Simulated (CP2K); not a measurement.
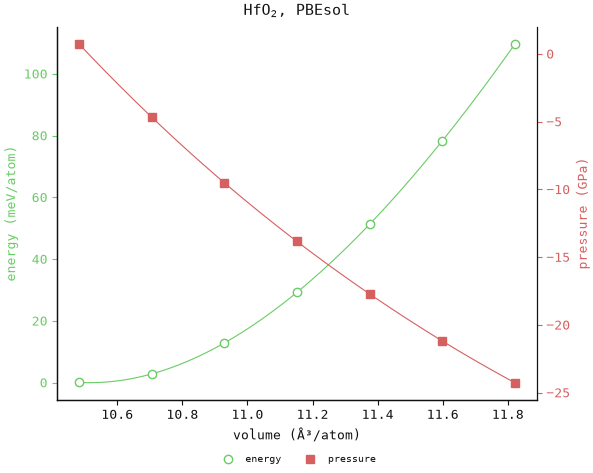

**Figure.** Energy and pressure against volume for HfO₂, space group Fm-3m (No. 225).

A third-order Birch–Murnaghan fit gives V0 = 10.52 Å³/atom, B0 = 273 GPa and B′ = 5.0. The energy rises from 0 meV/atom at volume 10.48 Å³/atom to 109 meV/atom at 11.82 Å³/atom. The pressure falls from 0.71 GPa at volume 10.48 Å³/atom to −24.27 GPa at 11.82 Å³/atom, and changes sign near 10.51 Å³/atom.

Method: DFT in Gaussian orbitals with a plane-wave density, no spin polarisation; energies at scaled volumes of the given cell, shape and fractions fixed, counted from the fit's minimum, third-order Birch-Murnaghan fit (CP2K 2026.2). Level: PBEsol.

- k mesh: 9×9×9
- occupations: Fermi–Dirac
- smearing width: 0.1 eV
- potentials: GTH PBE with UZH DZVP basis
- density cutoff: 8163 eV
- program settings: ngrids 4, basis sets Hf DZVP-MOLOPT-PBE-GTH-q12, basis sets O DZVP-MOLOPT-PBE-GTH-q6, cutoff ry 600 Ry, rel cutoff ry 60 Ry

Cell as given: a = 3.617 Å, b = 3.617 Å, c = 3.617 Å, α = 60.00°, β = 60.00°, γ = 60.00°; 3 atoms.

Keep in mind: the fit and the printed pressures don't fully agree, or the minimum lies near the end of the range.

Cost: the PBEsol equation of state behind this (3 atoms in its input) took 2.8 min (wall time) on 2 threads of Intel Xeon 6975P-C (Granite Rapids). The host was shared with other jobs, which can slow a run.
